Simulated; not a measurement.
# How little is enough? Convergence of the optics of NaCl

Aim: the cheapest settings that give the static response of NaCl within 1 % of the best run.

Method: DFT, PBE, plane-wave PAW, default files, scalar-relativistic, independent-particle optical response without local fields.

The database entry behind the starting cell differs from later determinations by our own check (an axis about 0.4 % short against later determinations), so it need not match the best structure at ambient conditions.

### 1. The starting structure

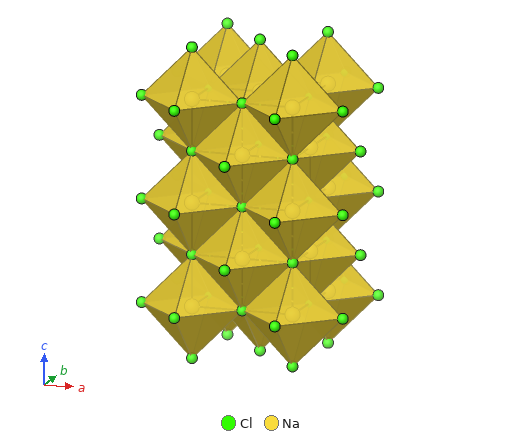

The starting structure, seen slightly off an axis (chlorine green, sodium yellow). 1×1×2 cells are drawn. This picture shows the conventional cell, with its axes. Some periodic images of atoms are drawn too.

### 2. Ground state and bands

First the ground state: is it a metal or has it a gap?

input.yaml reads:

```yaml
crystal:
  lattice:
    - [0.0, 2.81, 2.81]
    - [2.81, 0.0, 2.81]
    - [2.81, 2.81, 0.0]
  atoms:
    - { symbol: Cl, position: [0.5, 0.5, 0.5] }
    - { symbol: Na, position: [0.0, 0.0, 0.0] }
kpoints:
  mp_grid: { grid: [7, 7, 7] }
  band_path:
    path:
      - [[0.0, 0.0, 0.0], [0.5, 0.0, 0.5], [0.5, 0.25, 0.75], [0.375, 0.375, 0.75], [0.0, 0.0, 0.0], [0.5, 0.5, 0.5], [0.625, 0.25, 0.625], [0.5, 0.25, 0.75], [0.5, 0.5, 0.5], [0.375, 0.375, 0.75]]
      - [[0.625, 0.25, 0.625], [0.5, 0.0, 0.5]]
    npoints: 5
scf:
  occupations: { method: fermi_dirac, width: 0.05 }
  n_extra_bands: 6
hamiltonian:
  xc: pbe
  pseudopotentials: { kind: paw }
output:
  forces: true
  stress: true
  populations: true
  write_bands: true
```

Launch:

```console
> dft run input.yaml --threads 4 --pin off --max-ram 8192MiB --backend cpu --events-out ev --progress --plain --runs-dir out
```

Log:

```text
[...]
Crystal: 2 atoms, lattice volume = 44.376 Å³
Basis set: ecut = 420 eV, 893 PW (Γ), exchange–correlation on 54×54×54 points (8 copies of the dense FFT grid, shifted against one another)
Bands: 14, of which v1, the nominal top of the filled ones, is band 8 counted from 1 (7 counted from 0)
[...]
Space group: Fm-3m (ITA 225), of the structure as read, at distance tolerance 3.5e-5 Å
k-points: 20 of 343
[...]
preconditioner: auto → none  [insulator: Δε(μ)=5.147 eV  Ē_g=22.460 eV  σ=0.050 eV  W_gap=1.00  n_scr=14 (ndim 8)  ℏωp=20.9 eV  f_vac=0.032  D(μ)=0.00/eV (n_scr^D=0)  ε∞_Penn≈1.9]
[...]
SCF 1 converged in 7 iterations: F = -2569.549291 eV  dr2 = 1.02e-8
[...]
SCF converged after 7 iterations
Free energy (F): -2569.549291 eV
[...]
Fermi energy:    3.824750 eV
[...]
```

Run time: 1.1 s. Hardware: 4 threads of Arm Neoverse V1, shared host; peak memory 0.28 GiB.

There is a gap, 5.15 eV on the path, so no carriers' term is needed. The cell is left with a pressure of 1.0 GPa, as it stands unrelaxed at this level.

### 3. Spectrum

With the density converged, the vertical transitions are summed over the zone.

input.yaml, the sections that differ from step 2:

```yaml
kpoints:
  mp_grid: { grid: [7, 7, 7] }
scf:
  occupations: { method: fixed }
output:
  optics:
    e_range: [0, 15]
    de: 0.05
    sigma: 0.15
    nscf_kmesh: { grid: [10, 10, 10] }
    bands: { spectra_wanted_up_to: 15 }
# crystal, hamiltonian: as in step 2
```

Log:

```text
[...]
Crystal: 2 atoms, lattice volume = 44.376 Å³
Basis set: ecut = 420 eV, 893 PW (Γ)
Bands: 12, of which v1, the nominal top of the filled ones, is band 8 counted from 1 (7 counted from 0)
[...]
k-points: 20 of 343
[...]
SCF 1 converged in 10 iterations: F = -2569.549270 eV  dr2 = 3.08e-14
[...]
SCF converged after 10 iterations
Free energy (F): -2569.549270 eV
[...]
Fermi energy:    1.186453 eV
[...]
(head of the table of spectra)
# eps_inf(xx yy zz) = 2.759488 2.759488 2.759488
# eps_inf_bands = all
# eps_inf_summed_bands(xx yy zz) = 2.721074 2.721074 2.721074
# eps_inf_completed(xx yy zz) = 2.759488 2.759488 2.759488
# k_sum = mesh_cells
# eps2_relative_error = 0.0015
# eps_inf_relative_error = 0.0042
# f_sum_n_eff(xx yy zz) = 7.569808 7.569808 7.569808 of n_electrons = 16.000000
# f_sum_n_eff_momentum_only(xx yy zz) = 9.251684 9.251684 9.251684
# n_bands = 22
# n_bands_set_by = photon_energy
# valid_up_to_ev = 23.036612
# evaluated_top_ev = 77.050000
# all_electron_strengths = true
# band_completion = completed
# lanczos_steps = 6
# wanted_up_to_ev = 15.000000
# change_inside_cells = 0.0001 (estimated)
```

The job ended after 3.8 s (4 threads; peak memory 0.54 GiB).

The Im ε, any direction has structure finer than the step of the table below, so its rows give means over 1 eV, whole bins alone (the curve runs from 0 to 15 eV). Peaks (eV: height): 8.8: 4.80, 10.8: 4.83.

The Im ε, any direction by photon energy; means over each step:

| photon energy (eV) | Im ε, any direction |
| --- | --- |
| 4 | 0 |
| 5 | 0.117 |
| 6 | 0.708 |
| 7 | 1.34 |
| 8 | 3.24 |
| 9 | 4.18 |
| 10 | 3.81 |
| 11 | 4.41 |
| 12 | 2.71 |
| 13 | 1.71 |
| 14 | 0.970 |

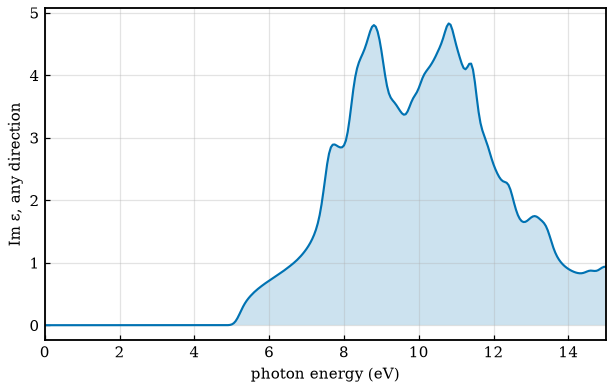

Im ε, any direction against photon energy.

### 4. K-mesh of the sum at mesh points

A plain sum over mesh points converges slowly, because sharp features of the joint density of states are sampled at few places.

Edit input.yaml of step 3 so:

```diff
@@ -20,3 +20,4 @@
     sigma: 0.15
-    nscf_kmesh: { grid: [10, 10, 10] }
+    nscf_kmesh: { grid: [4, 4, 4] }
+    kdotp_interpolation: "off"
     bands: { spectra_wanted_up_to: 15 }
```

The other runs of the series differ from it in this setting alone.

| k-mesh of the sum at mesh points | electronic dielectric constant ε∞, mean over x, y and z (by symmetry where fewer were run) | against the last (%) | curve against the last (%) | time | memory (GiB) |
| --- | --- | --- | --- | --- | --- |
| 4×4×4 | 2.79 | +1.09 | 64.6 | 1.2 s | 0.27 |
| 6×6×6 | 2.761 | +0.05 | 26.9 | 1.4 s | 0.28 |
| 7×7×7 | 2.76 | +0.01 | 23.1 | 1.6 s | 0.28 |
| 10×10×10 | 2.76 | +0.00 | 14.2 | 2.2 s | 0.31 |
| 13×13×13 | 2.76 | -0.00 | 6.0 | 3.1 s | 0.35 |
| 18×18×18 | 2.76 | +0.00 | 0.0 | 5.5 s | 0.47 |

The curve's departure is the area between Im ε of a run and of the last, over the area under the last, as far as both reach. Times are for 4 threads of Arm Neoverse V1, shared host.

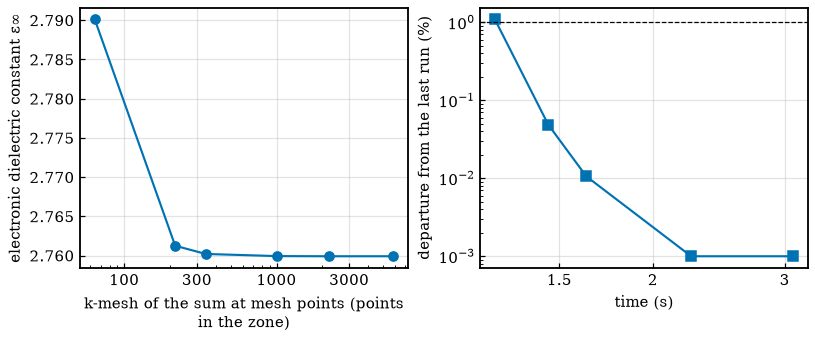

The result against the k-mesh of the sum at mesh points, and its departure from the last run against time; the dashed line marks 1 %.

The Im ε has structure finer than the step of the table below, so its rows give means over 1 eV, whole bins alone (the curve runs from 0 to 15 eV). Peaks (eV: height): 4×4×4 6.8: 6.13, 7.5: 5.64, 8.6: 15.8, 9.4: 3.24, 10.1: 6.57, 10.9: 8.48, 13.3: 3.77; 10×10×10 7.1: 2.11, 7.8: 3.66, 9.1: 5.51, 9.8: 4.69, 10.9: 5.05, 11.4: 4.64, 13.0: 2.08; 18×18×18 8.9: 4.87, 10.8: 4.78.

The runs together. The Im ε by photon energy; means over each step:

| photon energy (eV) | 4×4×4 | 10×10×10 | 18×18×18 |
| --- | --- | --- | --- |
| 4 | 0 | 0 | 0 |
| 5 | 0.480 | 0.104 | 0.117 |
| 6 | 0.0129 | 0.801 | 0.716 |
| 7 | 2.48 | 1.21 | 1.33 |
| 8 | 2.10 | 3.33 | 3.24 |
| 9 | 4.79 | 4.09 | 4.20 |
| 10 | 3.15 | 3.92 | 3.80 |
| 11 | 5.53 | 4.36 | 4.41 |
| 12 | 1.64 | 2.78 | 2.71 |
| 13 | 2.72 | 1.64 | 1.70 |
| 14 | 1.01 | 0.995 | 0.970 |

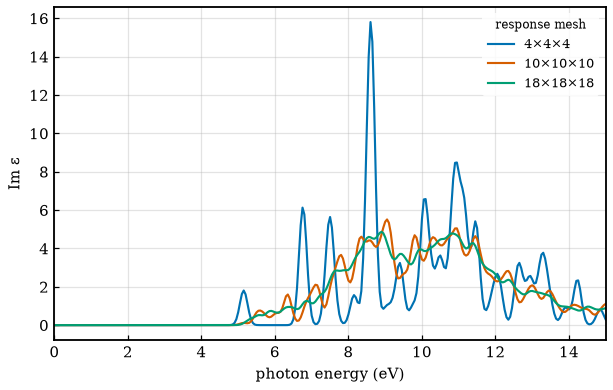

Im ε, plotted against photon energy.

From 6×6×6 on, the result stays within 1 % of the last run, at 26 % of its time. The curve still moves by 6 % between the last two runs.

### 5. K-mesh with k·p interpolation

Interpolation inside the mesh's cells should converge on much coarser meshes.

Edit input.yaml of step 4 so:

```diff
@@ -21,3 +21,2 @@
     nscf_kmesh: { grid: [4, 4, 4] }
-    kdotp_interpolation: "off"
     bands: { spectra_wanted_up_to: 15 }
```

The other runs of the series differ from it in this setting alone.

| k-mesh with k·p interpolation | electronic dielectric constant ε∞, mean over x, y and z (by symmetry where fewer were run) | against the last (%) | main peak (eV) | curve against the last (%) | time | memory (GiB) |
| --- | --- | --- | --- | --- | --- | --- |
| 4×4×4 | 2.759 | -0.02 | 10.81 | 0.2 | 1.6 s | 0.43 |
| 6×6×6 | 2.759 | -0.01 | 10.81 | 0.0 | 2.2 s | 0.46 |
| 8×8×8 | 2.76 | -0.01 | 10.81 | 0.0 | 3.3 s | 0.49 |
| 10×10×10 | 2.759 | -0.01 | 10.81 | 0.1 | 3.8 s | 0.54 |
| 14×14×14 | 2.76 | +0.00 | 10.81 | 0.0 | 6.2 s | 0.64 |

Times are for 4 threads of Arm Neoverse V1, shared host.

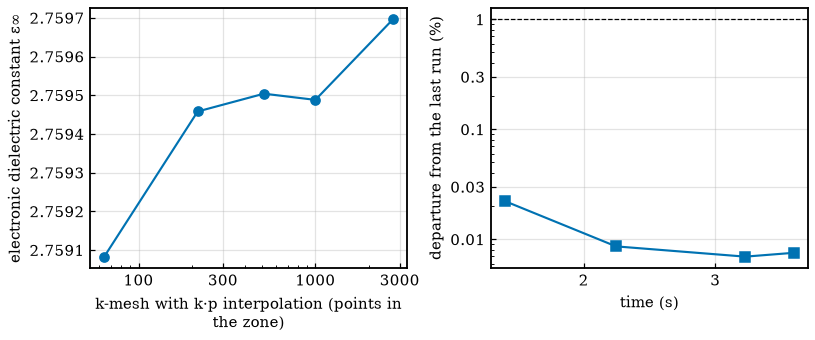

The result against the k-mesh with k·p interpolation, and its departure from the last run against time; the dashed line marks 1 %.

The Im ε has structure finer than the step of the table below, so its rows give means over 1 eV, whole bins alone (the curve runs from 0 to 15 eV). Peaks (eV: height): 4×4×4 8.8: 4.80, 10.8: 4.82; 8×8×8 = 14×14×14 8.8: 4.80, 10.8: 4.83.

The runs together. The Im ε by photon energy; means over each step:

| photon energy (eV) | 4×4×4 | 8×8×8 = 14×14×14 |
| --- | --- | --- |
| 4 | 0 | 0 |
| 5 | 0.117 | 0.117 |
| 6 | 0.706 | 0.707 |
| 7 | 1.34 | 1.34 |
| 8 | 3.24 | 3.24 |
| 9 | 4.18 | 4.19 |
| 10 | 3.81 | 3.81 |
| 11 | 4.41 | 4.41 |
| 12 | 2.71 | 2.71 |
| 13 | 1.71 | 1.71 |
| 14 | 0.969 | 0.970 |

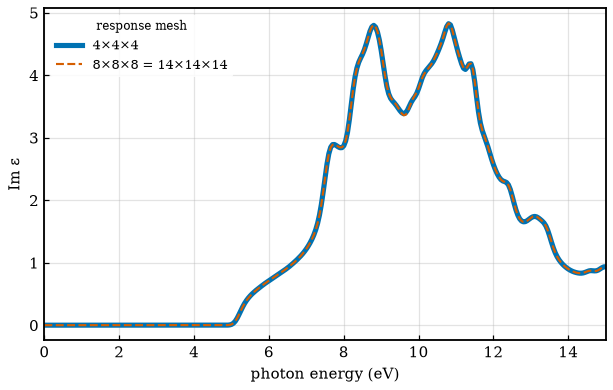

Im ε, plotted against photon energy.

Even the cheapest run, 4×4×4, lies within 1 % of the last. The whole curve is within 5 % from 4×4×4 on.

### 6. Number of bands

Each empty band adds transitions at higher energy and a little to the static response.

Edit input.yaml of step 5 so:

```diff
@@ -20,3 +20,3 @@
     sigma: 0.15
-    nscf_kmesh: { grid: [4, 4, 4] }
-    bands: { spectra_wanted_up_to: 15 }
+    nscf_kmesh: { grid: [10, 10, 10] }
+    bands: { spectra_wanted_up_to: 6 }
```

The other runs of the series differ from it in this setting alone.

| number of bands | ε∞ from the summed bands alone | against the last (%) | main peak (eV) | time | memory (GiB) |
| --- | --- | --- | --- | --- | --- |
| 14 bands | 2.627 | -4.42 | 8.80 | 3.1 s | 0.46 |
| 17 bands | 2.69 | -2.13 | 10.81 | 3.3 s | 0.49 |
| 22 bands | 2.721 | -1.01 | 10.81 | 3.8 s | 0.54 |
| 35 bands | 2.738 | -0.40 | 10.81 | 4.2 s | 0.59 |
| 58 bands | 2.749 | +0.00 | 10.81 | 5.1 s | 0.67 |

Times are for 4 threads of Arm Neoverse V1, shared host.

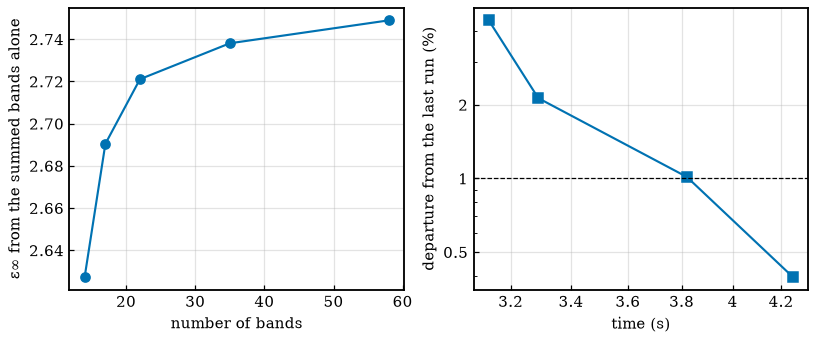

The result against the number of bands, and its departure from the last run against time; the dashed line marks 1 %.

The runs together. Im ε, 14 bands = 22 bands = 58 bands against photon energy; read off at these points:

| photon energy (eV) | Im ε, 14 bands = 22 bands = 58 bands |
| --- | --- |
| 4.50 | 0 |
| 5.00 | 0.0129 |
| 5.50 | 0.468 |
| 6.00 | 0.713 |
| 6.50 | 0.921 |
| 7.00 | 1.22 |
| 7.50 | 2.37 |
| 8.00 | 2.88 |
| 8.50 | 4.35 |
| 8.80 | 4.80 |
| 9.00 | 4.40 |
| 9.50 | 3.43 |

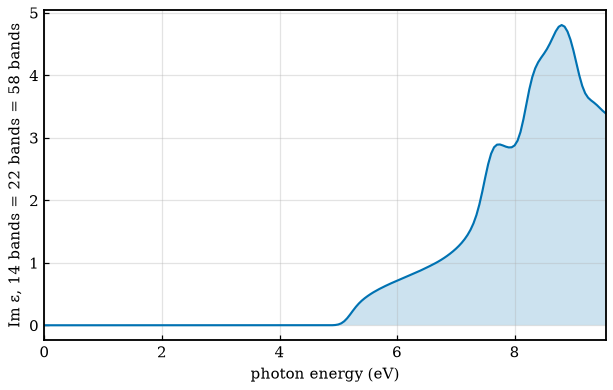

Im ε, 14 bands = 22 bands = 58 bands, plotted against photon energy.

From 35 bands on, the result stays within 1 % of the last run, at 83 % of its time. With the program's estimate for the higher bands added, the runs give 2.759 to 2.761, so the estimate removes most of this error.

### 7. Basis size

The basis has to describe filled and empty states alike.

Edit input.yaml of step 6 so:

```diff
@@ -15,2 +15,4 @@
   pseudopotentials: { kind: paw }
+basis:
+  ecutwfc: 230.0
 output:
@@ -21,2 +23,2 @@
     nscf_kmesh: { grid: [10, 10, 10] }
-    bands: { spectra_wanted_up_to: 6 }
+    bands: { spectra_wanted_up_to: 15 }
```

The other runs of the series differ from it in this setting alone.

| basis size | electronic dielectric constant ε∞, mean over x, y and z (by symmetry where fewer were run) | against the last (%) | main peak (eV) | curve against the last (%) | time | memory (GiB) |
| --- | --- | --- | --- | --- | --- | --- |
| 230 eV | 2.757 | -0.09 | 10.84 | 1.5 | 2.5 s | 0.51 |
| 290 eV | 2.759 | -0.01 | 10.81 | 0.3 | 2.8 s | 0.52 |
| 360 eV | 2.759 | -0.01 | 10.81 | 0.0 | 3.4 s | 0.52 |
| 420 eV | 2.759 | +0.00 | 10.81 | 0.0 | 3.8 s | 0.54 |
| 520 eV | 2.759 | -0.00 | 10.81 | 0.0 | 4.8 s | 0.56 |
| 670 eV | 2.759 | +0.00 | 10.81 | 0.0 | 6.3 s | 0.59 |

Times are for 4 threads of Arm Neoverse V1, shared host.

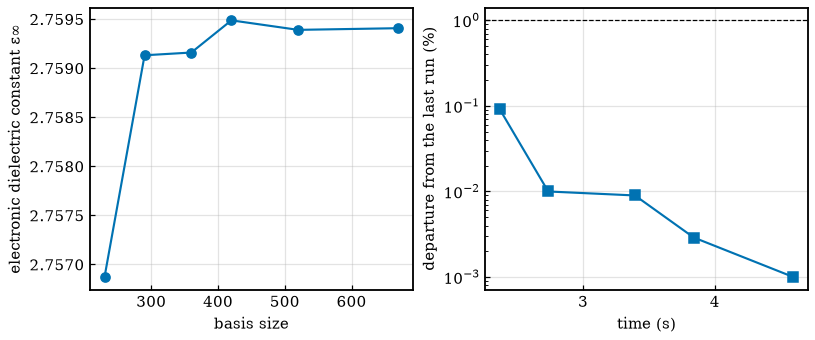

The result against the basis size, and its departure from the last run against time; the dashed line marks 1 %.

Even the cheapest run, 230 eV, lies within 1 % of the last. The whole curve is within 5 % from 230 eV on.

### 8. K-mesh of the static perturbation run

This series holds local fields and the functional's kernel, unlike the sums above. Perturbation theory needs no empty bands, but the field response converges with the mesh more slowly than the energy.

input.yaml, the sections that differ from step 7:

```yaml
kpoints:
  mp_grid: { grid: [4, 4, 4] }
dielectric:
  field_mesh: kpoints
# crystal, scf, hamiltonian: as in step 7
# basis: removed
# output: removed
```

The other runs of the series differ from it in this setting alone.

| k-mesh of the static perturbation run | electronic dielectric constant ε∞, mean over x, y and z (by symmetry where fewer were run) | against the last (%) | time | memory (GiB) |
| --- | --- | --- | --- | --- |
| 4×4×4 | 2.499 | -0.58 | 0.91 s | 0.3 |
| 5×5×5 | 2.51 | -0.15 | 1.1 s | 0.3 |
| 7×7×7 | 2.513 | -0.01 | 2 s | 0.33 |
| 9×9×9 | 2.513 | +0.00 | 3.4 s | 0.38 |

Times are for 4 threads of Arm Neoverse V1, shared host.

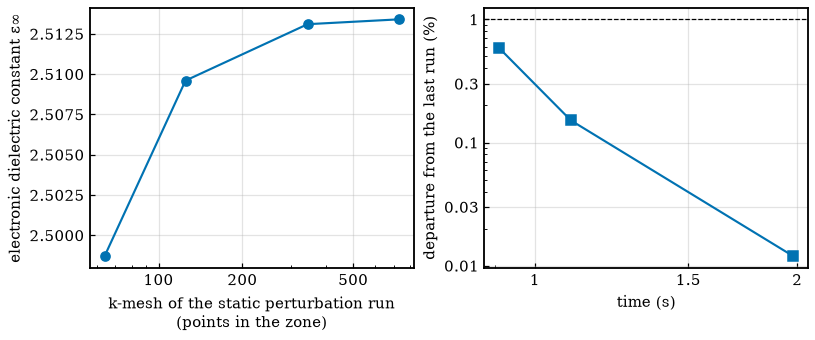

The result against the k-mesh of the static perturbation run, and its departure from the last run against time; the dashed line marks 1 %.

Even the cheapest run, 4×4×4, lies within 1 % of the last.

### 9. Outcome

| Property | Result |
| --- | --- |
| k-mesh of the sum at mesh points | 6×6×6 (2.761, 1.4 s) |
| k-mesh with k·p interpolation | 4×4×4 (2.759, 1.6 s) |
| number of bands | 35 bands (2.738, 4.2 s) |
| basis size | 230 eV (2.757, 2.5 s) |
| k-mesh of the static perturbation run | 4×4×4 (2.499, 0.91 s) |

What this shows: Settings that hold the static response within 1 %: number of bands (summed bands alone): 35 bands; k-mesh of the sum at mesh points: 6×6×6; k-mesh of the static perturbation run: 4×4×4; basis size: 230 eV; k-mesh with k·p interpolation: 4×4×4. The static response is most sensitive to the number of bands (summed bands alone), where the cheapest run is off by 4.4 %. For the whole curve within 5 %: k-mesh with k·p interpolation: 4×4×4; basis size: 230 eV. Converging each setting alone doesn't prove that they hold together. Convergence concerns the numerics only. In the base spectrum excitons and phonon-assisted transitions are missing, and so are local fields; PBE gaps are as a rule too small, which pulls the onset down and ε∞ up. In the base run ε includes the program's bounded estimate of what the bands above those summed add.

[Logs are printed without paths, hosts, clocks, repeated set-up lines and the standing remarks that a program may print on its own settings, such as how far it seeks lower states.]

[Hosts, paths, dates, database ids (printed as entryN), source tags and the programs' standing remarks are cut or masked in the printed files.]
